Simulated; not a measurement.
# Run report: Zr, single-point calculation

- system: Zr (P6₃/mmc, 2 atoms in the cell)
- method: DFT r2SCAN, scalar-relativistic, plane waves, PAW, no spin polarisation

The structure derives from an entry of the Crystallography Open Database. Figures and captions count atoms from 1; the log counts them from 0 in places.

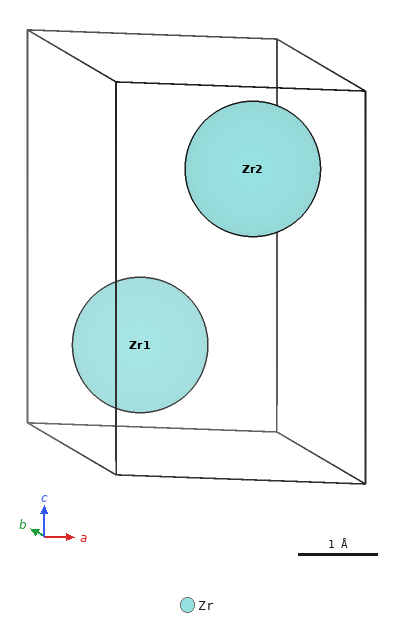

Figure 1. The structure (spheres-only view of the cell of the calculation, seen slightly off an axis; atoms are numbered from 1 in the order of the input). An atom can appear more than once, as a periodic image.

## The input
```yaml
crystal:
  lattice:
    - [3.232, 0.0, 0.0]
    - [-1.616, 2.798994105, 0.0]
    - [0.0, 0.0, 5.147]
  atoms:
    - { symbol: Zr, position: [0.3333333333, 0.6666666667, 0.25] }
    - { symbol: Zr, position: [0.6666666667, 0.3333333333, 0.75] }
basis:
  ecutwfc: 500
kpoints:
  mp_grid: { grid: [6, 6, 4] }
hamiltonian:
  xc: r2scan
scf:
  occupations: { method: gaussian, width: 0.1 }
output:
  forces: true
  stress: true
  eigenvalues: true
```

Hardware: 2 threads of Intel Xeon (Sapphire Rapids), 16 GiB of memory available, shared host.

Run as:
```bash
dft run input.yaml --threads 2 --pin off --max-ram 5120MiB --backend cpu --events-out ev --progress --plain --runs-dir out
```

## The program's output
```
Engine: dft, x86_64-unknown-linux-gnu
Pseudopotentials: kind: paw
Pseudopotential: Zr, paw, valence charge 12, recommended cutoff 500 eV (meta_gga), Zr.paw
Functional definition: r2SCAN
  parameter k0 = 0.174
  parameter k1 = 0.065
  parameter a1 = 4.9479
  exchange = r2scan_x(k0 = k0, k1 = k1, a1 = a1)
  correlation = r2scan_c
Crystal: 2 atoms, lattice volume = 46.562 Å³
Basis set: ecut = 500 eV, 1165 PW (Γ), exchange–correlation on 96×96×160 points (64 copies of the dense FFT grid, shifted against one another)
Bands: 16, of which v1, the nominal top of the filled ones, is band 12 counted from 1 (11 counted from 0)
Symmetry: 24 space group operations
Space group: P63/mmc (ITA 194), of the structure as read, at distance tolerance 3.6e-5 Å
k-points: 21 of 144
Non-local potential: Zr, projectors of the file, l = 0: 3, l = 1: 2, l = 2: 2, l = 3: 2
PAW form: soft (Blöchl's): semilocal exchange-correlation on the pseudo side does not see the compensation charge
PAW frozen core: Zr, regenerated for the run's functional (the file was generated under x = pbe(κ = 0.804, μ = 0.2195149727645171), c = pbe(β = 0.06672455060314922))
PAW one-centre angular grid: Zr, 590 points (default); XC on 160 Gauss nodes
Initial density: superposition of atomic densities (neutral atoms: chi_scale 0, normalization atom), corrected by the library's trained network
Initial wavefunctions: pseudopotential atomic-orbital guess
Functional: x = r2scan, c = r2scan; τ floored in thin density (d = 2e-4 eV/Å³)
SCF iter   1: F=—  HF=-8389.973964 eV  |F-HF|=—  |Δ(HF+E_count)|=         —  Δρ=7.26e-3  dr2=1.74e-2  dr2_τ=1.01e-2  ethr=1.77e-3  ⟨swp⟩=4.8  Hψ=1447  notcnv=0
preconditioner: auto → Kerker (q_TF=auto, 2.443 Å⁻¹)  [metal: Δε(μ)=0.043 eV  Ē_g=3.401 eV  σ=0.100 eV  W_gap=0.24  n_scr=10 (ndim 8)  ℏωp=15.4 eV  f_vac=0.000  D(μ)=2.00/eV (n_scr^D=22)]
SCF iter   2: F=—  HF=-8390.034130 eV  |F-HF|=—  |Δ(HF+E_count)|=   6.02e-2  Δρ=4.78e-3  dr2=7.43e-3  dr2_τ=4.05e-4  ethr=7.26e-5  ⟨swp⟩=2.0  Hψ=837  notcnv=0  defer=3
SCF iter   3: F=—  HF=-8390.035553 eV  |F-HF|=—  |Δ(HF+E_count)|=   1.42e-3  Δρ=5.86e-4  dr2=1.18e-4  dr2_τ=4.07e-5  ethr=3.10e-5  ⟨swp⟩=2.1  Hψ=535  notcnv=0  defer=3
SCF iter   4: F=—  HF=-8390.035678 eV  |F-HF|=—  |Δ(HF+E_count)|=   1.25e-4  Δρ=2.02e-4  dr2=1.50e-5  dr2_τ=5.31e-7  ethr=4.90e-7  ⟨swp⟩=2.9  Hψ=597  notcnv=0  defer=3
SCF iter   5: F=—  HF=-8390.035683 eV  |F-HF|=—  |Δ(HF+E_count)|=   5.09e-6  Δρ=3.76e-5  dr2=4.83e-7  dr2_τ=2.51e-8  ethr=6.24e-8  ⟨swp⟩=2.4  Hψ=470  notcnv=0  defer=3
SCF iter   6: F=-8390.035684 eV  HF=-8390.035684 eV  |F-HF|=3.21e-8  |Δ(HF+E_count)|=   6.88e-7  Δρ=1.14e-5  dr2=4.73e-8  dr2_τ=9.24e-10  ethr=4.17e-10  ⟨swp⟩=5.6  Hψ=1535  notcnv=0
SCF 1 converged in 6 iterations: F = -8390.035684 eV  dr2 = 4.73e-8
  greatest PAW one-centre occupation: 0.989 electrons in one spin orbital (limit 2), on the Zr atom at site 1 (counted from 0), in its partial waves of l = 0
```

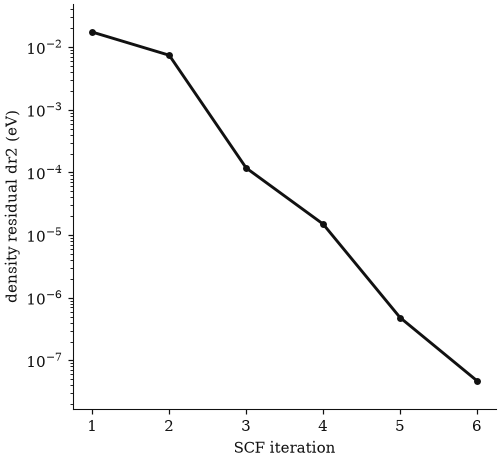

Figure 2. Convergence of the self-consistent field: density residual dr2 against the SCF iteration. The residual falls at every step.

```
SCF converged after 6 iterations
Free energy (F): -8390.035684 eV
Harris-Foulkes:  -8390.035684 eV  (|F-HF|=3.21e-8)
Internal energy: -8390.025729 eV  (E = F + TS)
E sigma→0 (E₀):  -8390.030706 eV
Entropy (-TS):   -0.009955 eV (-4.977 meV/atom)
Fermi energy:    14.127090 eV
--- Per-component energies (eV) ---
  E_band       = -212.478160
  E_kinetic    = 663.633865
  E_local      = -1249.422063  (includes V_loc(G=0)·N_el)
  E_nonlocal   = 160.057158
  E_hartree    = 385.648808
  E_xc         = -310.367836
  E_vxc        = -420.702899  (∫ρ·V_xc dr)
  E_paw        = -5942.100297  (= ΣΔE_a)
  E_vpaw       = -162.169137  (= ΣTr[D̂ρ^β])
  E_aug_tail   = 0.000018  (compensation charges beyond the density's cutoff)
  E_vtau       = 24.826898  (kinetic-family band-sum trace: ∫τ·v_τ [+ j·A + Jᵃ·Aᵃ] dr)
  E_ewald      = -2097.145899
  E_core_change = -0.329483  (= ΣΔE_core)
  E_smearing   = -0.009955  (= −TS)
  E_closure    = 0.000000  (closes the sum)
  Σ components = -8390.035684   (vs F -8390.035684, Δ=0.00e0)
--- Forces (eV/Å), atoms counted from 1 ---
  atom   1  Zr     0.00000000     0.00000000     0.00000000
  atom   2  Zr    -0.00000000    -0.00000000     0.00000000
  max |Σ_I F_I| component: 9.25e-18 eV/Å
--- Stress (GPa, compression-positive) ---
        0.536872      -0.000000       0.000000
        0.000000       0.536872       0.000000
        0.000000       0.000000       0.876720
  P = ⅓ Tr σ = 0.6502 GPa (6.502 kbar)
--- Band table (eV; the first three rows and the last of 21) ---
  k-point 0: bands = ["-36.4869", "-36.3194", "-14.3551", "-13.4273", "-13.4273", "-13.2944", "-13.2821", "-13.2821", "8.0549", "10.8526", "15.0308", "15.0308", "15.0961", "15.1873", "15.7776", "15.7776"]
  k-point 1: bands = ["-36.4627", "-36.3443", "-14.2087", "-13.4596", "-13.4063", "-13.4063", "-13.3036", "-13.3036", "8.5863", "10.7515", "14.3634", "14.7671", "14.8644", "14.8644", "15.4257", "15.4257"]
  k-point 2: bands = ["-36.4039", "-36.4039", "-13.8437", "-13.8437", "-13.3551", "-13.3551", "-13.3551", "-13.3551", "9.8562", "9.8562", "14.0713", "14.0713", "14.9487", "14.9487", "14.9487", "14.9487"]
  k-point 20: bands = ["-36.3003", "-36.3003", "-14.1079", "-14.1079", "-13.8521", "-13.8521", "-13.4563", "-13.4563", "12.5997", "12.5997", "12.6742", "12.6742", "13.9277", "13.9277", "16.3122", "16.3122"]
```

## Key numbers

| quantity | value |
| --- | --- |
| outcome | converged |
| space group (tolerance 0.01 Å) | P6₃/mmc (194) |
| electrons treated | 24 |
| free energy | −8390.0357 eV |
| Fermi energy | 14.127 eV |
| gap on the k-point mesh | none (metallic) |
| pressure | 0.65 GPa |
| largest force (length of the vector) | under 0.001 eV/Å |
| wall time | 1.1 s (CPU time 2 s) |
| peak memory | 0.47 GiB |
